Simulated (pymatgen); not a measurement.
# X-ray and neutron powder patterns of EuMnO₃

EuMnO₃ in the cubic space group Pm3̄m, with a = 3.877 Å (computed by DFT). Both patterns were computed from this one structure by kinematic theory, for Cu Kα radiation (1.5418 Å) and neutrons of 2.52 Å (nuclear scattering alone). The axis Q = 4π sin θ/λ doesn’t depend on the wavelength, so lines of the same planes stand at the same place.

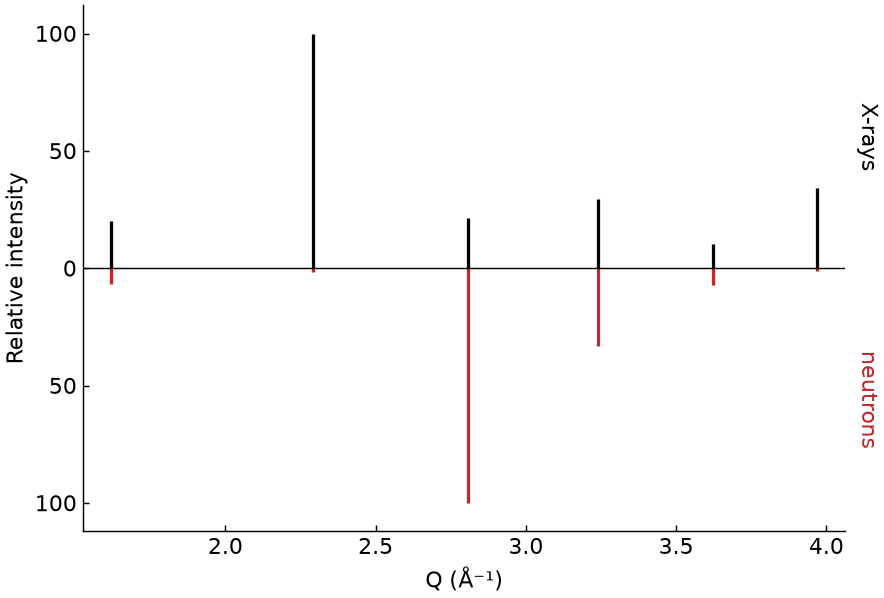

In the range that both cover, (110) (d = 2.741 Å) is the strongest line with X-rays and (111) (d = 2.238 Å) with neutrons. (111) goes from 21 % with X-rays to 100 % with neutrons. (110) goes from 100 % with X-rays to 1 % with neutrons. X-rays scatter from electrons, so Eu with 63 of them outweighs O with 8, and the atoms' scattering falls off towards high Q. Neutrons scatter from nuclei, without such a fall-off, and with scattering lengths that have nothing to do with the number of electrons: 7.2 fm for Eu, −3.7 fm for Mn and 5.8 fm for O. The negative sign of Mn means a phase opposite to that of the other nuclei. The X-ray pattern was computed with B factors of 0.6 to 1.3 Å², the neutron pattern with the atoms at rest. Both patterns are scaled to their strongest line in the range shown; lines under about 1 % are missing. The structure is taken as given: this run doesn't tell whether it is the form that the compound takes at room conditions.

What the underlying runs cost (pymatgen, EuMnO3), all on 1 thread of Arm Neoverse N1, shared host:

| run | wall time |
| --- | --- |
| X-ray powder pattern | 2.6 s |
| neutron powder pattern | 2.9 s |
